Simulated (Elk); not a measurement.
# TiB: what the settings do to the optical spectrum

Settings are changed, step by step, from a base run on TiB. The cell comes from an older database entry, whose edges can differ from later determinations, mostly by under a per cent.

Method: DFT, LDA, all-electron APW+lo, Dirac cores, scalar-relativistic bands, independent-particle optical response without local fields, in Elk 11.2.3 (patched build).

The database entry behind the starting cell is an old determination (1949), so it need not match the best structure at ambient conditions.

## Step 1: Starting point

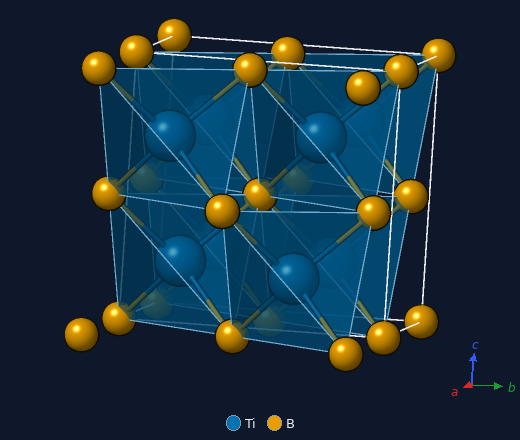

The starting structure, seen slightly off an axis (titanium blue, boron orange). 2×1×1 cells are drawn. This picture shows the conventional cell, with its axes. Bonds to atoms that aren't drawn are left out. Some periodic images of atoms are drawn too.

## Step 2: Ground state

First the ground state: is it a metal or has it a gap?

This step: DFT, LDA, all-electron APW+lo, Dirac cores, scalar-relativistic bands, ground state (Elk 11.2.3 (patched build)).

elk.in

```
tasks
  0
  120

xctype
  3

nempty
  14

lorbcnd
  .true.

rgkmax
  7.0

swidth
  0.0018375

maxscl
  100

epsengy
  1e-05

sppath
  './'

avec
  0.000000000000 3.970314587839 3.970314587839
  3.970314587839 0.000000000000 3.970314587839
  3.970314587839 3.970314587839 0.000000000000

atoms
  2
  'Ti.in'
  1
  0.750000000000 0.750000000000 0.750000000000   0.000 0.000 0.000
  'B.in'
  1
  0.000000000000 0.000000000000 0.000000000000   0.000 0.000 0.000

ngridk
  10 10 10
```

On the command line:

```bash
$ OMP_NUM_THREADS=2 elk
```

Numbers of over 12 decimals in the logs are rounded to 6 here.

The program printed:

```text
┌─────────────────────────┐
│ Elk code version 11.2.3 │
└─────────────────────────┘

All units are atomic (Hartree, Bohr, etc.)

┌─────────────────────────────────────────────────┐
│ Ground-state run starting from atomic densities │
└─────────────────────────────────────────────────┘

Lattice vectors :
   0.000000000       3.970314588       3.970314588
   3.970314588       0.000000000       3.970314588
   3.970314588       3.970314588       0.000000000

Reciprocal lattice vectors :
 -0.7912704608      0.7912704608      0.7912704608
[...]
interstitial                :    3.616098173
 muffin-tins (core leakage)
  species : 1 (Ti)
   atom 1                    :    19.88403064     ( -0.3224422533E-05)
  species : 2 (B)
   atom 1                    :    3.499871188     (  0.8609445840E-03)
 total in muffin-tins        :    23.38390183
 total calculated charge     :    26.99974461
 total charge                :    27.00000000
 error                       :   0.2553945083E-03

┌──────────────────────────────┐
│ Self-consistent loop stopped │
└──────────────────────────────┘

Warning : core states of species 2 leak from the muffin-tin :   0.8609445840E-03

Wrote STATE.OUT
[key lines of the parts left out:]
total energy                :     -876.48394089754
```

The job ended after 17 s (2 threads of Intel Xeon Platinum 8488C (Sapphire Rapids), shared host; peak memory 0.06 GiB; 32 s of CPU time).

Numbers from this step:

```
total energy           : -876.5 Ha
Fermi energy           : 11.33 eV
DOS at the Fermi level : 0.4032 states/eV/cell
```

There are states at the Fermi level within the smearing, so the occupations stay smeared and the carriers get a Drude term.

## Step 3: Independent particles

With the density converged, the vertical transitions are summed over the zone.

This step: DFT, LDA, all-electron APW+lo, Dirac cores, scalar-relativistic bands, independent-particle optical response without local fields (Elk 11.2.3 (patched build)).

elk.in: that of step 2 with these lines changed.

```diff
@@ -1,4 +1,9 @@
 tasks
-  0
-  120
+  121
+
+optcomp
+  1 1
+
+intraband
+  .true.
 
@@ -17,9 +22,7 @@
 swidth
-  0.0018375
+  0.0110248
 
-maxscl
-  100
-
-epsengy
-  1e-05
+wplot
+  400 100 0
+  0.0 1.10248
```

On the command line:

```bash
$ OMP_NUM_THREADS=2 elk
```

The program printed:

```text
┌─────────────────────────────────┐
│ Elk code version 11.2.3 started │
└─────────────────────────────────┘

┌────────────────────┐
│ Current task : 121 │
└────────────────────┘
Info(checkmt): changed muffin-tin radius of species 1 (Ti) from   2.4000 to   1.9362
Info(checkmt): changed muffin-tin radius of species 2 (B) from   1.8000 to   1.4522

Info(findsymcrys): atomic basis shift (lattice) :
  0.2500000000      0.2500000000      0.2500000000
See GEOMETRY.OUT for new atomic positions

Info(dielectric):
 dielectric tensor written to EPSILON_ij.OUT
 optical conductivity written to SIGMA_ij.OUT
 plasma frequency written to PLASMA_ij.OUT
 for components
  i = 1, j = 1

┌──────────────────┐
│ Elk code stopped │
└──────────────────┘
```

Wall time 2.1 s (2 threads); peak memory 0.03 GiB.

Read-outs, printed or worked out from the files:

* centre of weight of the strongest loss peak in the window: 23.67 eV
* Drude plasma energy, first axis: 6.837 eV

The Im ε, E ∥ x has structure finer than the step of the table below, so its rows give means over 2.5 eV, whole bins alone (the curve runs from 0.3 to 29.9 eV). Peaks (eV: height): 4.95: 11.8.

Sum at mesh points, not converged in k. Table of Im ε, E ∥ x by photon energy; means over each step:

| photon energy (eV) | Im ε, E ∥ x |
| --- | --- |
| 2.5 | 15.8 |
| 5.0 | 10.1 |
| 7.5 | 5.31 |
| 10.0 | 2.78 |
| 12.5 | 1.58 |
| 15.0 | 2.36 |
| 17.5 | 1.13 |
| 20.0 | 0.864 |
| 22.5 | 0.767 |
| 25.0 | 0.384 |
| 27.5 | 0.316 |

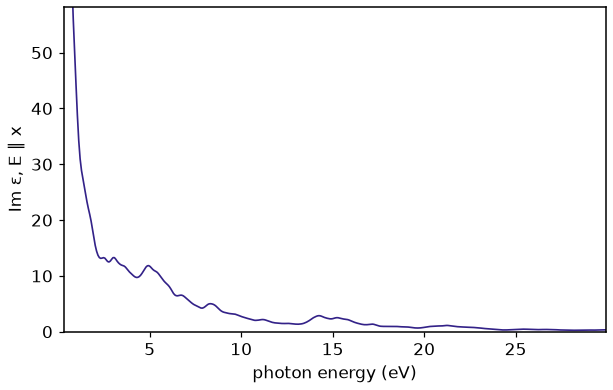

Im ε, E ∥ x against photon energy. Below 1 eV the curve runs off the scale.

## Step 4: Broadening, 0.05 eV

In Elk the same width broadens the lines, damps the carriers and smears the Fermi surface, so the Drude weight can move with it.

elk.in: that of step 3 with these lines changed.

```diff
@@ -22,3 +22,3 @@
 swidth
-  0.0110248
+  0.0018375
```

On the command line:

```bash
$ OMP_NUM_THREADS=2 elk
```

The program printed:

```text
┌─────────────────────────────────┐
│ Elk code version 11.2.3 started │
└─────────────────────────────────┘

┌────────────────────┐
│ Current task : 121 │
└────────────────────┘
Info(checkmt): changed muffin-tin radius of species 1 (Ti) from   2.4000 to   1.9362
Info(checkmt): changed muffin-tin radius of species 2 (B) from   1.8000 to   1.4522

Info(findsymcrys): atomic basis shift (lattice) :
  0.2500000000      0.2500000000      0.2500000000
See GEOMETRY.OUT for new atomic positions

Info(dielectric):
 dielectric tensor written to EPSILON_ij.OUT
 optical conductivity written to SIGMA_ij.OUT
 plasma frequency written to PLASMA_ij.OUT
 for components
  i = 1, j = 1

┌──────────────────┐
│ Elk code stopped │
└──────────────────┘
```

The job ended after 2.1 s (2 threads; peak memory 0.03 GiB; 4.2 s of CPU time).

This step gave:

```
centre of weight of the strongest loss peak in the window : 24.05 eV
Drude plasma energy, first axis                           : 4.513 eV
```

The Im ε has structure finer than the step of the table below, so its rows give means over 2 eV, whole bins alone (the curve runs from 0.3 to 29.9 eV). Peaks (eV: height): base run 5.0: 11.8; broadening, 0.05 eV 0.5: 105, 0.9: 87.4, 1.4: 42.2, 1.8: 37.8, 2.5: 24.0, 3.1: 22.7.

The runs together. Table of Im ε by photon energy; means over each step:

```csv
photon energy (eV),base run,"broadening, 0.05 eV"
2,19.5,16.0
4,11.2,11.7
6,8.47,8.81
8,4.68,4.56
10,2.73,2.54
12,1.66,1.57
14,2.16,2.15
16,1.88,1.92
18,1.01,0.993
20,0.837,0.784
22,0.888,0.936
24,0.427,0.364
26,0.401,0.391
28,0.289,0.258
```

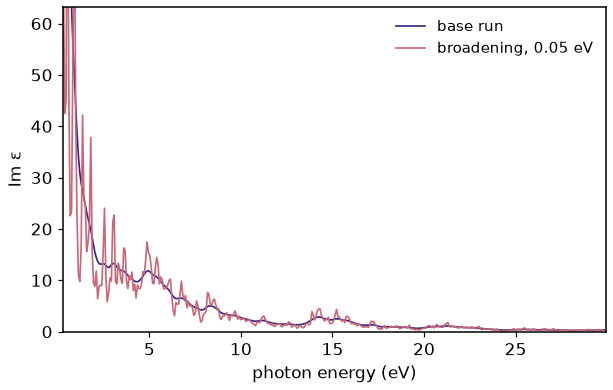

Im ε against photon energy. Below 1 eV the curve runs off the scale.

The Drude plasma energy along the first axis goes from 6.84 to 4.51 eV and the centre of weight of the strongest loss peak goes from 23.7 to 24.0 eV, at about the same cost with the bands' step included (this step alone took 2.1 s, against 2.1 s).

## Step 5: Another setting tried

In this try the input is made faulty on purpose, to show what that does.

elk.in: that of step 4 with these lines changed.

```diff
@@ -22,3 +22,3 @@
 swidth
-  0.0018375
+  0.0110248
 
@@ -27,2 +27,5 @@
   0.0 1.10248
+
+scissor
+  0.055124
```

On the command line:

```bash
$ OMP_NUM_THREADS=2 elk
```

The program printed:

```text
┌─────────────────────────────────┐
│ Elk code version 11.2.3 started │
└─────────────────────────────────┘

┌────────────────────┐
│ Current task : 121 │
└────────────────────┘
Info(checkmt): changed muffin-tin radius of species 1 (Ti) from   2.4000 to   1.9362
Info(checkmt): changed muffin-tin radius of species 2 (B) from   1.8000 to   1.4522

Info(findsymcrys): atomic basis shift (lattice) :
  0.2500000000      0.2500000000      0.2500000000
See GEOMETRY.OUT for new atomic positions

Info(dielectric):
 dielectric tensor written to EPSILON_ij.OUT
 optical conductivity written to SIGMA_ij.OUT
 plasma frequency written to PLASMA_ij.OUT
 for components
  i = 1, j = 1

┌──────────────────┐
│ Elk code stopped │
└──────────────────┘
```

It took 2.1 s on 2 threads; peak memory 0.03 GiB.

The run finished. A setting was moved off its sound value on purpose, so it serves as a test and not as the result.

The fault put into the input: a scissors shift on a metal.

The base run's input doesn't have this fault.

The Drude plasma energy along the first axis goes from 6.84 to 5.13 eV and the centre of weight of the strongest loss peak goes from 23.7 to 25.5 eV, at about the same cost with the bands' step included (this step alone took 2.1 s, against 2.1 s).

The Im ε has structure finer than the step of the table below, so its rows give means over 2 eV, whole bins alone (the curve runs from 0.3 to 29.9 eV). Peaks (eV: height): sound run 5.0: 11.8; this run 2.3: 30.5.

The runs together. The Im ε by photon energy; means over each step:

| photon energy (eV) | sound run | this run |
| --- | --- | --- |
| 2 | 19.5 | 19.6 |
| 4 | 11.2 | 13.9 |
| 6 | 8.47 | 10.8 |
| 8 | 4.68 | 7.05 |
| 10 | 2.73 | 4.21 |
| 12 | 1.66 | 2.42 |
| 14 | 2.16 | 1.50 |
| 16 | 1.88 | 2.42 |
| 18 | 1.01 | 1.59 |
| 20 | 0.837 | 0.893 |
| 22 | 0.888 | 0.915 |
| 24 | 0.427 | 0.767 |
| 26 | 0.401 | 0.390 |
| 28 | 0.289 | 0.381 |

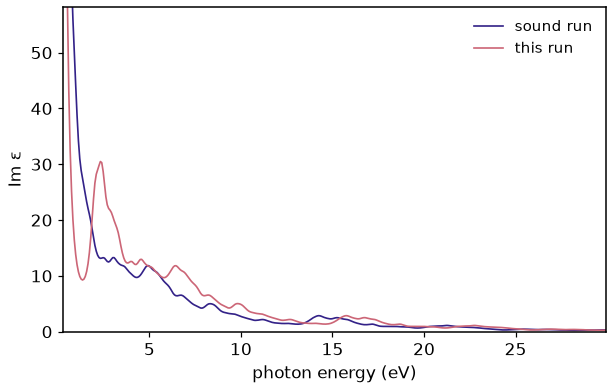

Im ε, plotted against photon energy. Below 1 eV the curve runs off the scale.

## Step 6: Ground state for the next step

The next step needs wave functions with its own mesh, basis or number of states, so the ground state is restarted with them.

This step: DFT, LDA, all-electron APW+lo, Dirac cores, scalar-relativistic bands, ground state (Elk 11.2.3 (patched build)).

elk.in: that of step 5 with these lines changed.

```diff
@@ -1,9 +1,4 @@
 tasks
-  121
-
-optcomp
-  1 1
-
-intraband
-  .true.
+  1
+  120
 
@@ -22,10 +17,9 @@
 swidth
-  0.0110248
+  0.0018375
 
-wplot
-  400 100 0
-  0.0 1.10248
+maxscl
+  100
 
-scissor
-  0.055124
+epsengy
+  1e-05
 
@@ -49,2 +43,2 @@
 ngridk
-  10 10 10
+  6 6 6
```

On the command line:

```bash
$ OMP_NUM_THREADS=2 elk
```

The program printed:

```text
67921
 Hartree                     :      233.34517397044
 Madelung                    :     -1052.2608051095
 xc potential                :     -58.820960261907
 exchange                    :     -42.341357376583
 correlation                 :     -2.141503
 electron entropic           :    -0.59966420144390E-03
 total energy                :     -876.48132732652

Density of states at Fermi energy :    59.23156944
 (states/Hartree/unit cell)

Estimated indirect band gap :   0.1006638953E-01
 from k-point 17 to k-point 20
[...]
interstitial                :    3.619960971
 muffin-tins (core leakage)
  species : 1 (Ti)
   atom 1                    :    19.88161597     ( -0.3224405237E-05)
  species : 2 (B)
   atom 1                    :    3.498423061     (  0.8607696760E-03)
 total in muffin-tins        :    23.38003903
 total calculated charge     :    26.99973343
 total charge                :    27.00000000
 error                       :   0.2665660359E-03

┌──────────────────────────────┐
│ Self-consistent loop stopped │
└──────────────────────────────┘

Warning : core states of species 2 leak from the muffin-tin :   0.8607696760E-03

Wrote STATE.OUT
[key lines of the parts left out:]
total energy                :     -876.48243427623
```

Elapsed: 5.4 s, on 2 threads; peak memory 0.05 GiB; 9.4 s of CPU time.

Read-outs, printed or worked out from the files:

```
Fermi energy           : 11.54 eV
DOS at the Fermi level : 2.162 states/eV/cell
```

## Step 7: Coarser mesh, 6×6×6

A change of the response mesh tests the sum over the zone.

This step: DFT, LDA, all-electron APW+lo, Dirac cores, scalar-relativistic bands, independent-particle optical response without local fields (Elk 11.2.3 (patched build)).

elk.in: that of step 6 with these lines changed.

```diff
@@ -1,4 +1,9 @@
 tasks
-  1
-  120
+  121
+
+optcomp
+  1 1
+
+intraband
+  .true.
 
@@ -17,9 +22,7 @@
 swidth
-  0.0018375
+  0.0110248
 
-maxscl
-  100
-
-epsengy
-  1e-05
+wplot
+  400 100 0
+  0.0 1.10248
```

On the command line:

```bash
$ OMP_NUM_THREADS=2 elk
```

The program printed:

```text
┌─────────────────────────────────┐
│ Elk code version 11.2.3 started │
└─────────────────────────────────┘

┌────────────────────┐
│ Current task : 121 │
└────────────────────┘
Info(checkmt): changed muffin-tin radius of species 1 (Ti) from   2.4000 to   1.9362
Info(checkmt): changed muffin-tin radius of species 2 (B) from   1.8000 to   1.4522

Info(findsymcrys): atomic basis shift (lattice) :
  0.2500000000      0.2500000000      0.2500000000
See GEOMETRY.OUT for new atomic positions

Info(dielectric):
 dielectric tensor written to EPSILON_ij.OUT
 optical conductivity written to SIGMA_ij.OUT
 plasma frequency written to PLASMA_ij.OUT
 for components
  i = 1, j = 1

┌──────────────────┐
│ Elk code stopped │
└──────────────────┘
```

It took 0.6 s on 2 threads; peak memory 0.03 GiB; 1.2 s of CPU time.

This step gave:

* centre of weight of the strongest loss peak in the window: 23.76 eV
* Drude plasma energy, first axis: 6.996 eV

The sum runs over mesh points 0.43 Å⁻¹ apart with no interpolation, so peaks are partly noise of the mesh, and the Drude plasma energy, a sum over the Fermi surface, isn't converged.

The Im ε has structure finer than the step of the table below, so its rows give means over 2 eV, whole bins alone (the curve runs from 0.3 to 29.9 eV). Peaks (eV: height): base run 5.0: 11.8; coarser mesh, 6×6×6 3.3: 17.9, 4.7: 11.8.

The runs together. Table of Im ε by photon energy; means over each step:

```
photon energy (eV)  base run  coarser mesh, 6×6×6
                 2      19.5                 20.0
                 4      11.2                 12.9
                 6      8.47                 8.32
                 8      4.68                 4.76
                10      2.73                 2.79
                12      1.66                 1.65
                14      2.16                 2.20
                16      1.88                 1.85
                18      1.01                0.990
                20     0.837                0.821
                22     0.888                0.885
                24     0.427                0.465
                26     0.401                0.375
                28     0.289                0.299
```

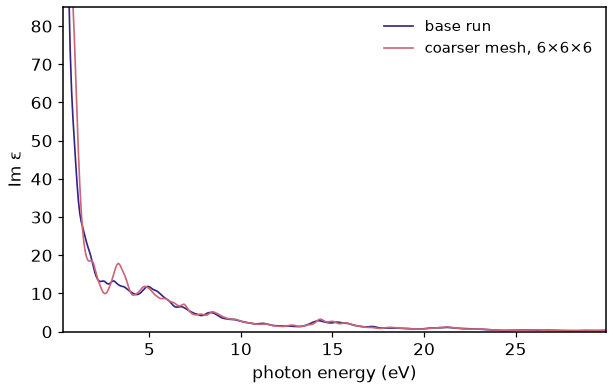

Im ε against photon energy. Below 1 eV the curve runs off the scale.

The Drude plasma energy along the first axis goes from 6.84 to 7.00 eV and the centre of weight of the strongest loss peak goes from 23.7 to 23.8 eV, in 32 % of the base run's time with the bands' step included (this step alone took 0.6 s, against 2.1 s). Some of the saving comes from restarting its ground state from the converged density.

## Step 8: The ladder

Missteps, static runs and runs along another axis are left out of this table.

Times include the step that made the bands; memory is that of the last step alone.

Times are for 2 threads of Intel Xeon Platinum 8488C (Sapphire Rapids), shared host. Results by setting:

| no. | run | Drude plasma energy, first axis (eV) | centre of weight of the strongest loss peak in the window (eV) | time | memory (GiB) |
| --- | --- | --- | --- | --- | --- |
| 1 | independent particles | 6.837 | 23.67 | 19 s | 0.03 |
| 2 | broadening, 0.05 eV | 4.513 | 24.05 | 19 s | 0.03 |
| 3 | coarser mesh, 6×6×6 | 6.996 | 23.76 | 6 s | 0.03 |

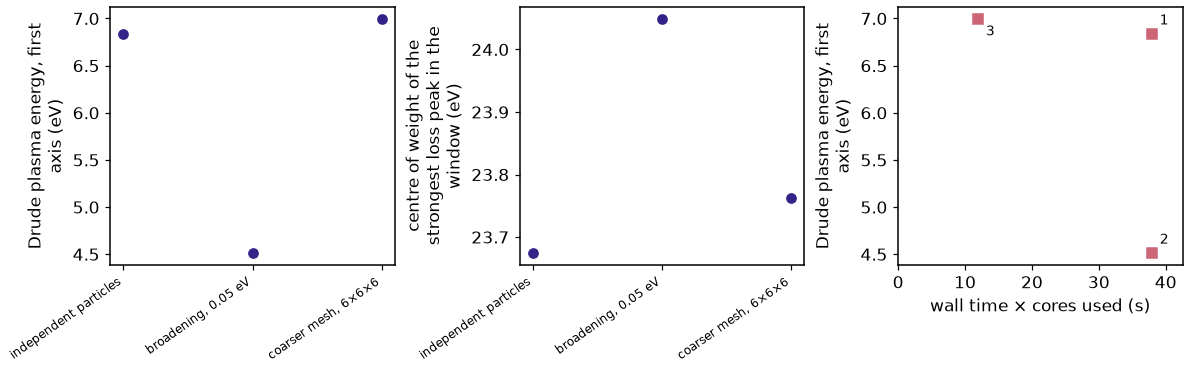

The series as plots; the last panel sets the first result against cost, with the runs numbered as in the table.

## Step 9: Results

| Quantity | Value |
| --- | --- |
| Drude plasma energy, first axis | 6.84 eV |
| centre of weight of the strongest loss peak in the window, first axis | 23.7 eV |

The Drude plasma energy along the first axis, missteps apart, moves most in “broadening, 0.05 eV” (-34 %) and “coarser mesh, 6×6×6” (+2 %). Along x the bare Drude plasma energy is 6.8 eV; Re ε first rises through zero at 2.81 eV, far lower, because interband transitions screen the carriers. Im ε is 13 there, so the loss peak at that energy is weak. Across the runs of step 8 the Drude plasma energy, first axis runs from 4.51 eV (broadening, 0.05 eV) to 7.00 eV (coarser mesh, 6×6×6), while the wall time spans a factor of 3.2. The carriers' damping of 0.3 eV is typed, not computed; at 0.8 eV the carriers give 41 % of Im ε along the first axis; the rest comes from the sum over bands, which at low energy also holds close bands and the noise of the mesh. In the base run the sum runs over mesh points 0.26 Å⁻¹ apart with no interpolation, so peaks are partly noise of the mesh, and the Drude plasma energy, a sum over the Fermi surface, isn't converged. Besides steps told in other documents, this task had 2 runs with a known fault of program or setting; those not told in a step above aren't shown.

[Machine, clock and banner lines and Python warnings are left out of the logs.]

[Logs are printed without paths, hosts, clocks, repeated set-up lines and the standing remarks that a program may print on its own settings, such as how far it seeks lower states.]

[Hosts, paths, dates, database ids (printed as entryN), source tags and the programs' standing remarks are cut or masked in the printed files.]
